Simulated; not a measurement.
C4H6F2: molecular dynamics (part 1 of 2)

C4H6F2, SMILES FC1CC(F)C1, computed with RKS PBE-d4/6-31G*.

The geometry comes from this level: PBE0-D4/def2-TZVP. Figures and captions count atoms from 1; the log counts them from 0 in places.

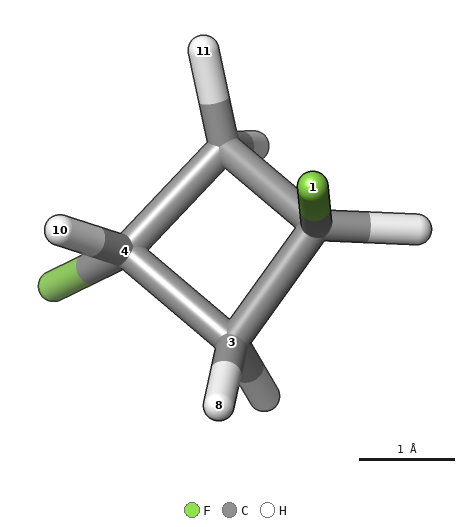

Fig. 1: The input geometry (stick view, seen at a tilt; atoms are numbered from 1 in the order of the input).

Summary:

- outcome: finished
- mean temperature over the second half: 151 K
- trajectory: 20 steps, 10 fs
- ensemble: nve
- temperature in the input: 500 K
- time step: 0.5 fs
- potential energy (last step): −9667.3427 eV
- mean-field energy (last step): −9667.1278 eV
- dispersion energy (last step): −0.2149 eV
- SCF solution under orbital rotations (last step): stable
- largest force (length of the vector) (last step): 2.752 eV/Å
- dipole moment (last step): 0.93 D
- hardware: 4 threads of Arm Neoverse V2, 23 GiB of memory available, shared host
- wall time: 19 s (CPU time 70 s)
- peak memory: 0.21 GiB

Notes:

So short a trajectory is not equilibrated.

Input:
```yaml
crystal:
  periodic: [false, false, false]
  atoms:
    - {symbol: F, position_ang: [1.817840, -0.865207, -0.483449]}
    - {symbol: C, position_ang: [0.601243, -0.889408, 0.177424]}
    - {symbol: C, position_ang: [0.363610, 0.423502, 0.931641]}
    - {symbol: C, position_ang: [-0.392455, 0.926165, -0.301586]}
    - {symbol: F, position_ang: [-1.558797, 1.611531, -0.061341]}
    - {symbol: C, position_ang: [-0.543697, -0.522899, -0.773275]}
    - {symbol: H, position_ang: [0.547915, -1.829443, 0.727617]}
    - {symbol: H, position_ang: [1.244248, 0.967689, 1.270910]}
    - {symbol: H, position_ang: [-0.328860, 0.275690, 1.762545]}
    - {symbol: H, position_ang: [0.221765, 1.536145, -0.967056]}
    - {symbol: H, position_ang: [-0.405462, -0.753108, -1.829050]}
    - {symbol: H, position_ang: [-1.490549, -0.936056, -0.420378]}
basis:
  gaussian: {orbitals: "6-31G*"}
hamiltonian: {xc: {name: PBE}, dispersion: d4}
md: {timestep: 0.5 fs, n_steps: 20, ensemble: nve, temperature: 500, initial_velocities: maxwell_boltzmann, seed: 694}
```

Command:
```bash
dft run in.yaml --threads 4 --pin off --events-out ev --progress --plain --max-ram 10444MiB
```

The program's output:
```
Functional definition: PBE
  name "PBE"
  cite "Perdew, Burke & Ernzerhof, Phys. Rev. Lett. 77, 3865 (1996) doi:10.1103/PhysRevLett.77.3865"
  parent pbe
  parameter kappa = 0.804
  parameter beta = 0.06672455060314922
  exchange = pbe_x(kappa = kappa, mu = beta*pi^2/3)
  correlation = pbe_c(beta = beta)
1180 factors; their error is unknown
mean field evaluation 1: about -9661.0254 eV, gradient 5.4e1 eV
mean field evaluation 2: about -9655.1174 eV, gradient 7.2e1 eV
mean field evaluation 4: about -9667.6336 eV, gradient 4.8e0 eV
mean field evaluation 8: about -9667.6739 eV, gradient 5.5e-2 eV
mean field evaluation 16: about -9667.5633 eV, gradient 6.2e-4 eV
mean field -9667.56330103 eV, -355.2763984033 hartree, gradient 9.3e-6 eV, S^2 0.000000; 0 other end points of the search recorded, 0 dependent functions left out
the calculation of the forces begins
reference -9667.56331994 eV, -355.2763990979 hartree; 24, 24 occupied and 78, 78 virtual orbitals, 1180 factors
md step     0: t =     0.00 fs  T =   500.0 K  F+E_penalty+E_count = -9667.78007856 eV  E_kin = 0.646300 eV  conserved = -9667.13377857 eV  (31 SCF iters)
these checks for a lower state are left out or cut short: starts, cluster_reference, orbital_swaps, neighbouring_geometries, increment
1180 factors; their error is unknown
mean field -9667.55856691 eV, -355.2762244276 hartree, gradient 1.8e-5 eV, S^2 0.000000; 0 other end points of the search recorded, 0 dependent functions left out
[... from here on the field's lines of each further geometry are left out, up to the last ...]
md step     1: t =     0.50 fs  T =   496.4 K  F+E_penalty+E_count = -9667.77532807 eV  E_kin = 0.641654 eV  conserved = -9667.13367398 eV  (30 SCF iters, 3 dispersion substeps)
md step     2: t =     1.00 fs  T =   484.4 K  F+E_penalty+E_count = -9667.75966980 eV  E_kin = 0.626132 eV  conserved = -9667.13353800 eV  (30 SCF iters, 3 dispersion substeps)
md step     3: t =     1.50 fs  T =   465.6 K  F+E_penalty+E_count = -9667.73525760 eV  E_kin = 0.601845 eV  conserved = -9667.13341238 eV  (30 SCF iters, 3 dispersion substeps)
md step     4: t =     2.00 fs  T =   441.6 K  F+E_penalty+E_count = -9667.70409471 eV  E_kin = 0.570768 eV  conserved = -9667.13332683 eV  (30 SCF iters, 3 dispersion substeps)
md step     5: t =     2.50 fs  T =   413.3 K  F+E_penalty+E_count = -9667.66757764 eV  E_kin = 0.534294 eV  conserved = -9667.13328318 eV  (30 SCF iters, 3 dispersion substeps)
md step     6: t =     3.00 fs  T =   381.6 K  F+E_penalty+E_count = -9667.62646347 eV  E_kin = 0.493208 eV  conserved = -9667.13325543 eV  (31 SCF iters, 3 dispersion substeps)
md step     7: t =     3.50 fs  T =   346.6 K  F+E_penalty+E_count = -9667.58126151 eV  E_kin = 0.448057 eV  conserved = -9667.13320472 eV  (31 SCF iters, 3 dispersion substeps)
md step     8: t =     4.00 fs  T =   309.2 K  F+E_penalty+E_count = -9667.53280613 eV  E_kin = 0.399702 eV  conserved = -9667.13310420 eV  (31 SCF iters, 3 dispersion substeps)
md step     9: t =     4.50 fs  T =   270.6 K  F+E_penalty+E_count = -9667.48267029 eV  E_kin = 0.349719 eV  conserved = -9667.13295156 eV  (31 SCF iters, 3 dispersion substeps)
md step    10: t =     5.00 fs  T =   232.4 K  F+E_penalty+E_count = -9667.43321424 eV  E_kin = 0.300446 eV  conserved = -9667.13276840 eV  (31 SCF iters, 3 dispersion substeps)
md step    11: t =     5.50 fs  T =   197.0 K  F+E_penalty+E_count = -9667.38726915 eV  E_kin = 0.254680 eV  conserved = -9667.13258933 eV  (31 SCF iters, 3 dispersion substeps)
md step    12: t =     6.00 fs  T =   166.5 K  F+E_penalty+E_count = -9667.34761604 eV  E_kin = 0.215168 eV  conserved = -9667.13244762 eV  (31 SCF iters, 3 dispersion substeps)
md step    13: t =     6.50 fs  T =   142.4 K  F+E_penalty+E_count = -9667.31647117 eV  E_kin = 0.184106 eV  conserved = -9667.13236514 eV  (31 SCF iters, 3 dispersion substeps)
md step    14: t =     7.00 fs  T =   125.9 K  F+E_penalty+E_count = -9667.29514075 eV  E_kin = 0.162793 eV  conserved = -9667.13234813 eV  (32 SCF iters, 3 dispersion substeps)
md step    15: t =     7.50 fs  T =   117.2 K  F+E_penalty+E_count = -9667.28391929 eV  E_kin = 0.151532 eV  conserved = -9667.13238753 eV  (32 SCF iters, 3 dispersion substeps)
md step    16: t =     8.00 fs  T =   115.9 K  F+E_penalty+E_count = -9667.28221700 eV  E_kin = 0.149751 eV  conserved = -9667.13246577 eV  (32 SCF iters, 3 dispersion substeps)
md step    17: t =     8.50 fs  T =   120.9 K  F+E_penalty+E_count = -9667.28882502 eV  E_kin = 0.156261 eV  conserved = -9667.13256413 eV  (31 SCF iters, 3 dispersion substeps)
md step    18: t =     9.00 fs  T =   131.2 K  F+E_penalty+E_count = -9667.30220256 eV  E_kin = 0.169533 eV  conserved = -9667.13266916 eV  (32 SCF iters, 3 dispersion substeps)
md step    19: t =     9.50 fs  T =   145.4 K  F+E_penalty+E_count = -9667.32069263 eV  E_kin = 0.187919 eV  conserved = -9667.13277343 eV  (31 SCF iters, 3 dispersion substeps)
the calculation of the forces begins
reference -9667.12781049 eV, -355.2603944208 hartree; 24, 24 occupied and 78, 78 virtual orbitals, 1180 factors
1180 factors; their error is unknown
mean field -9667.12779116 eV, -355.2603937107 hartree, gradient 1.9e-5 eV, S^2 0.000000; 1 other end points of the search recorded, 0 dependent functions left out
the calculation of the forces begins
reference -9667.12781049 eV, -355.2603944208 hartree; 24, 24 occupied and 78, 78 virtual orbitals, 1180 factors
md step    20: t =    10.00 fs  T =   162.3 K  F+E_penalty+E_count = -9667.34264914 eV  E_kin = 0.209777 eV  conserved = -9667.13287192 eV  (49 SCF iters, 3 dispersion substeps)
```

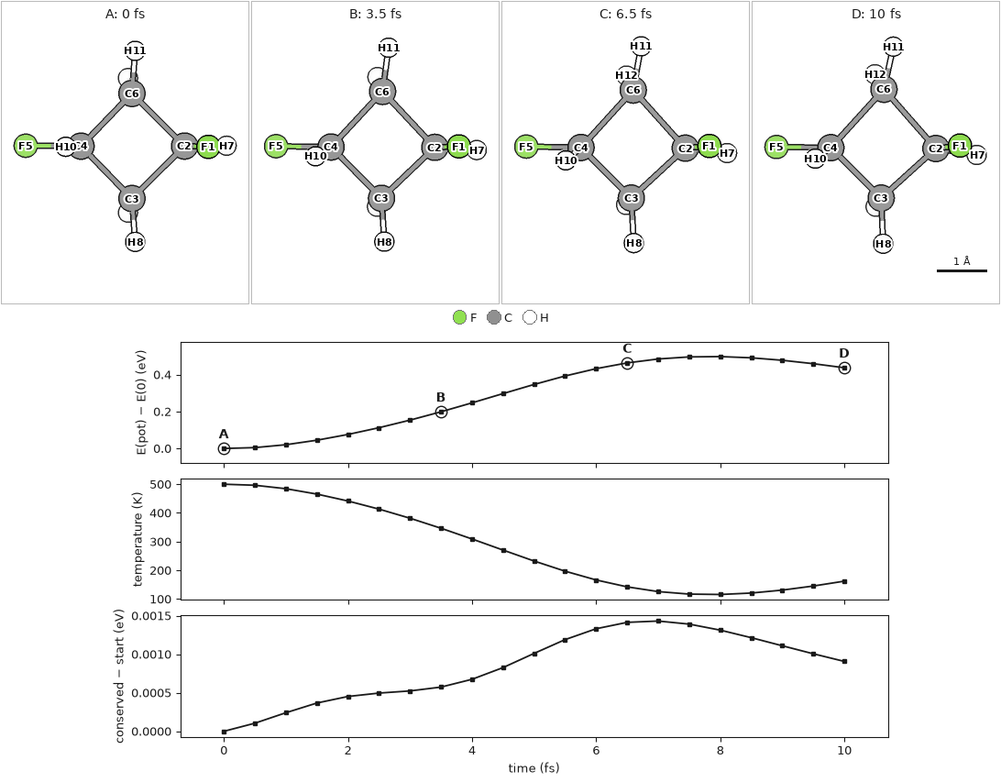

Fig. 2: Frames of the molecular dynamics (ball-and-stick, seen on its broad side) above the curves, on which the letters mark them. The trajectory kept here has 21 frames over 10 fs. The temperature starts at 500 K, ranges from 116 to 500 K and averages 151 K over the second half. The potential energy ends 0.437 eV above its first value. The conserved quantity stays within 0.0014 eV. After an unweighted best fit of the last frame on the first, the root-mean-square displacement is 0.12 Å, and H10 has moved furthest (0.22 Å).

```
Total energy: -9667.34266847 eV, -355.2682903059 hartree
Atom 0 at     1.834311    -0.883024    -0.510661 Å, force    -1.010118    -0.153500     1.056998 eV/Å
Atom 1 at     0.591222    -0.891821     0.249991 Å, force     0.615999     0.310287    -2.189440 eV/Å
Atom 2 at     0.354182     0.453390     0.907581 Å, force    -0.556728    -0.624964     1.057393 eV/Å
Atom 3 at    -0.366153     0.967008    -0.302199 Å, force    -0.883483    -0.965722    -0.581981 eV/Å
Atom 4 at    -1.572461     1.613195    -0.027068 Å, force     0.231204    -0.017128    -0.185091 eV/Å
Atom 5 at    -0.550320    -0.575540    -0.848687 Å, force     0.880547     1.230972     2.298854 eV/Å
Atom 6 at     0.564373    -1.757980     0.920990 Å, force     0.110070    -0.438185    -0.274864 eV/Å
Atom 7 at     1.204307     1.024706     1.309216 Å, force    -0.029030    -0.093031     0.107432 eV/Å
Atom 8 at    -0.434251     0.270952     1.665967 Å, force     0.319910     0.208963     0.295480 eV/Å
Atom 9 at     0.308746     1.661365    -0.778271 Å, force     0.101986     0.310547    -1.334998 eV/Å
Atom 10 at    -0.361744    -0.919757    -1.866649 Å, force     0.225374     0.220950    -0.253939 eV/Å
Atom 11 at    -1.548022    -0.900747    -0.511837 Å, force    -0.005732     0.010811     0.004154 eV/Å
Dipole moment:    -0.049603    -0.114214     0.149214 e Å
```

Trajectory as extended XYZ (Å, eV, eV/Å), 21 frames, from step=0 to step=20:
```
12
Properties=species:S:1:pos:R:3:forces:R:3 step=0 time_fs=0.0 energy=-9667.78008 temperature=500.0
F     1.8178   -0.8652   -0.4834    0.5351   0.0461  -0.3104
C     0.6012   -0.8894    0.1774    0.0350  -0.1162   0.0459
C     0.3636    0.4235    0.9316    0.0835   0.0146   0.1152
C    -0.3925    0.9262   -0.3016   -0.0900   0.0886  -0.0013
F    -1.5588    1.6115   -0.0613   -0.5389   0.3320   0.1025
C    -0.5437   -0.5229   -0.7733   -0.0287  -0.1024  -0.0957
H     0.5479   -1.8294    0.7276   -0.0803  -0.3735   0.2501
H     1.2442    0.9677    1.2709    0.3284   0.1785   0.1570
H    -0.3289    0.2757    1.7625   -0.2523  -0.0026   0.2754
H     0.2218    1.5361   -0.9671    0.3136   0.1570  -0.2540
H    -0.4055   -0.7531   -1.8291    0.0403  -0.1221  -0.3844
H    -1.4905   -0.9361   -0.4204   -0.3457  -0.1000   0.0998
12
Properties=species:S:1:pos:R:3:forces:R:3 step=1 time_fs=0.5 energy=-9667.77533 temperature=496.4
F     1.8191   -0.8660   -0.4853    0.3774   0.0157  -0.1863
C     0.5997   -0.8890    0.1832    0.1424  -0.0642  -0.2208
C     0.3639    0.4259    0.9294    0.0284  -0.1077  -0.0537
C    -0.3919    0.9276   -0.2998    0.0231   0.1178  -0.1923
F    -1.5591    1.6114   -0.0597   -0.5264   0.3222   0.1047
C    -0.5449   -0.5263   -0.7784    0.1912   0.0455   0.0095
H     0.5474   -1.8236    0.7417   -0.0608  -0.3991   0.2269
H     1.2411    0.9692    1.2657    0.4088   0.2440   0.2418
H    -0.3362    0.2708    1.7427   -0.3564  -0.0008   0.5431
H     0.2364    1.5517   -0.9455    0.1748   0.0373  -0.2844
H    -0.4046   -0.7650   -1.8340    0.0482  -0.0806  -0.3112
H    -1.4896   -0.9347   -0.4240   -0.4507  -0.1301   0.1227
12
Properties=species:S:1:pos:R:3:forces:R:3 step=2 time_fs=1.0 energy=-9667.75967 temperature=484.4
F     1.8203   -0.8667   -0.4872    0.2238  -0.0142  -0.0635
C     0.5982   -0.8886    0.1889    0.2456  -0.0484  -0.4621
C     0.3641    0.4282    0.9271   -0.0229  -0.2167  -0.1664
C    -0.3913    0.9292   -0.2980    0.1548   0.1771  -0.3985
F    -1.5594    1.6112   -0.0580   -0.5085   0.3100   0.1055
C    -0.5461   -0.5296   -0.7836    0.3769   0.1667   0.0990
H     0.5467   -1.8186    0.7563   -0.0389  -0.3906   0.1829
H     1.2390    0.9712    1.2610    0.4550   0.2883   0.3141
H    -0.3444    0.2659    1.7242   -0.4301   0.0063   0.7673
H     0.2514    1.5673   -0.9245    0.0139  -0.0994  -0.2993
H    -0.4036   -0.7771   -1.8396    0.0512  -0.0334  -0.2115
H    -1.4897   -0.9337   -0.4273   -0.5207  -0.1456   0.1325
12
Properties=species:S:1:pos:R:3:forces:R:3 step=3 time_fs=1.5 energy=-9667.73526 temperature=465.6
F     1.8216   -0.8675   -0.4891    0.0762  -0.0427   0.0564
C     0.5967   -0.8883    0.1946    0.3429  -0.0677  -0.6750
C     0.3644    0.4305    0.9248   -0.0779  -0.3102  -0.2036
C    -0.3906    0.9307   -0.2963    0.2934   0.2560  -0.6068
F    -1.5599    1.6111   -0.0564   -0.4853   0.2954   0.1047
C    -0.5473   -0.5330   -0.7887    0.5188   0.2592   0.1827
H     0.5460   -1.8146    0.7714   -0.0154  -0.3502   0.1186
H     1.2380    0.9740    1.2571    0.4596   0.3062   0.3700
H    -0.3536    0.2610    1.7076   -0.4566   0.0226   0.9297
H     0.2665    1.5827   -0.9043   -0.1581  -0.2427  -0.3086
H    -0.4025   -0.7892   -1.8458    0.0502   0.0179  -0.0946
H    -1.4910   -0.9331   -0.4303   -0.5478  -0.1437   0.1265
12
Properties=species:S:1:pos:R:3:forces:R:3 step=4 time_fs=2.0 energy=-9667.70409 temperature=441.6
F     1.8229   -0.8682   -0.4909   -0.0639  -0.0696   0.1720
C     0.5953   -0.8879    0.2001    0.4330  -0.1171  -0.8588
C     0.3647    0.4327    0.9225   -0.1430  -0.3876  -0.1555
C    -0.3899    0.9323   -0.2948    0.4268   0.3426  -0.8054
F    -1.5604    1.6110   -0.0547   -0.4569   0.2788   0.1020
C    -0.5483   -0.5362   -0.7938    0.6119   0.3241   0.2701
H     0.5452   -1.8115    0.7867    0.0090  -0.2831   0.0368
H     1.2380    0.9774    1.2541    0.4199   0.2952   0.4069
H    -0.3639    0.2562    1.6931   -0.4250   0.0513   1.0196
H     0.2812    1.5975   -0.8849   -0.3297  -0.3820  -0.3210
H    -0.4013   -0.8013   -1.8522    0.0465   0.0714   0.0296
H    -1.4937   -0.9328   -0.4330   -0.5287  -0.1240   0.1037
12
Properties=species:S:1:pos:R:3:forces:R:3 step=5 time_fs=2.5 energy=-9667.66758 temperature=413.3
F     1.8242   -0.8690   -0.4928   -0.1951  -0.0943   0.2821
C     0.5940   -0.8876    0.2054    0.5148  -0.1885  -1.0152
C     0.3649    0.4349    0.9201   -0.2218  -0.4500  -0.0240
C    -0.3891    0.9340   -0.2934    0.5442   0.4257  -0.9850
F    -1.5609    1.6110   -0.0530   -0.4240   0.2608   0.0972
C    -0.5492   -0.5394   -0.7989    0.6566   0.3653   0.3688
H     0.5444   -1.8090    0.8022    0.0336  -0.1974  -0.0579
H     1.2391    0.9816    1.2521    0.3386   0.2561   0.4243
H    -0.3752    0.2515    1.6811   -0.3325   0.0933   1.0360
H     0.2951    1.6114   -0.8662   -0.4903  -0.5076  -0.3427
H    -0.4000   -0.8133   -1.8585    0.0417   0.1245   0.1512
H    -1.4976   -0.9328   -0.4355   -0.4657  -0.0880   0.0654
```
